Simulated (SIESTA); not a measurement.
System: GaN, space group F-43m (No. 216).

Input of the run:
```
from ase import Atoms
from ase.calculators.siesta import Siesta
from ase.units import Ry, GPa
from ase.calculators.mixing import SumCalculator
from dftd3.ase import DFTD3
from ase.eos import EquationOfState

atoms = Atoms(
    ['Ga', 'N'],
    cell=[
        [0.0, 2.2535006075, 2.2535006075],
        [2.2535006075, 0.0, 2.2535006075],
        [2.2535006075, 2.2535006075, 0.0],
    ],
    scaled_positions=[
        [0.0, 0.0, 0.0],
        [0.25, 0.25, 0.25],
    ],
    pbc=True,
)

fdf = {
    'SCFMustConverge': False,
    'OccupationFunction': 'FD',
    'ElectronicTemperature': '0.05 eV',
    'MaxSCFIterations': '120',
    'SCF.Mixer.Method': 'Pulay',
    'SCF.Mixer.Weight': '0.25',
    'SCF.Mixer.History': '8',
    'SCF.DM.Tolerance': '5.0e-05',
    'SCF.H.Tolerance': '1.0e-03 eV',
    'WriteForces': 'true',
    'Charge.Mulliken': 'end',
    'PAO.Basis': ['Ga.1 4', 'n=4 0 2', '  6.562 0.000', 'n=4 1 2', '  9.132 0.000', 'n=3 2 2', '  3.597 0.000', 'n=4 2 1', '  9.132'],
}
calc = Siesta(
    label="GaN",
    command="siesta < PREFIX.fdf > PREFIX.out",
    pseudo_path="pseudos",
    pseudo_qualifier="",
    xc=('GGA', 'BLYP'),
    basis_set="DZP",
    mesh_cutoff=800 * Ry,
    energy_shift=0.003 * Ry,
    kpts=[10, 10, 10],
    spin="non-polarized",
    fdf_arguments=fdf,
)
disp = DFTD3(method="BLYP", damping="d3bj")
atoms.calc = SumCalculator([calc, disp])

cell0 = atoms.cell.copy()
volumes, energies = [], []
for x in [0.94, 0.96, 0.98, 1.0, 1.02, 1.04, 1.06]:
    atoms.set_cell(cell0 * x ** (1 / 3), scale_atoms=True)
    volumes.append(atoms.get_volume() / len(atoms))
    energies.append((calc.get_potential_energy(atoms, force_consistent=True) + disp.get_potential_energy(atoms)) / len(atoms))
    print(f"V = {volumes[-1]:.5f} A^3/atom   F = {energies[-1]:.6f} eV/atom", flush=True)
v0, e0, b0 = EquationOfState(volumes, energies, eos="birchmurnaghan").fit()
print(f"v0 = {v0:.4f} A^3/atom, e0 = {e0:.5f} eV/atom, B0 = {b0 / GPa:.1f} GPa")
```

Command:
```bash
python run.py
```

Calculation (SIESTA 5.4.2): DFT in numerical atomic orbitals with pseudopotentials, no spin polarisation; energies at scaled volumes of the given cell, shape and fractions fixed, counted from the fit's minimum, third-order Birch-Murnaghan fit. Level: BLYP with D3(BJ).

k mesh 10×10×10; occupations Fermi–Dirac; smearing width 0.05 eV; potentials PseudoDojo 0.4 standard, converted to PSML, two zetas on semicore shells; program settings basis DZP, mesh cutoff 800 Ry.

Predict the energy against volume. The volume takes the values 10.76, 10.99, 11.21, 11.44, 11.67, 11.90, 12.13 Å³/atom.

A third-order Birch–Murnaghan fit gives V0 = 11.75 Å³/atom, B0 = 174 GPa and B′ = 4.7. The energy is 53.30 meV/atom at volume 10.76 Å³/atom and 6.40 meV/atom at 12.13 Å³/atom; the lowest computed point is at volume 11.67 Å³/atom (0.16 meV/atom), and no other minimum shows.

```
volume (Å³/atom)  energy (meV/atom)
           10.76              53.30
           10.99              30.17
           11.21              14.28
           11.44               4.51
           11.67               0.16
           11.90               1.11
           12.13               6.40
```

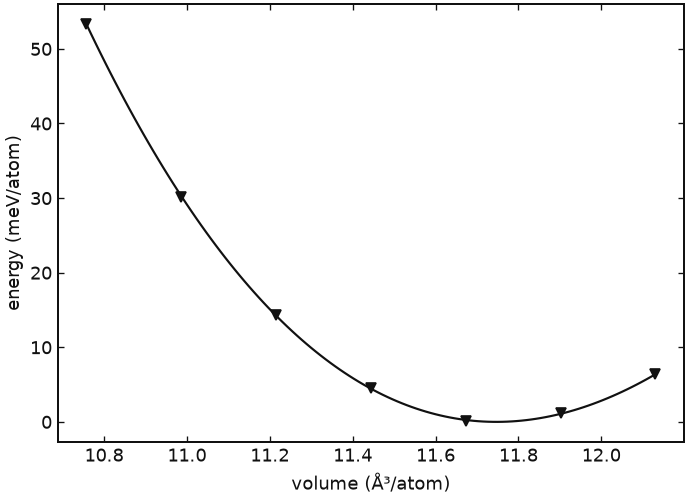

The BLYP+D3(BJ) equation of state behind this (2 atoms in its input) took 8.3 min on one thread of Intel Xeon 6975P-C (Granite Rapids). The host was shared with other jobs, which can slow a run.
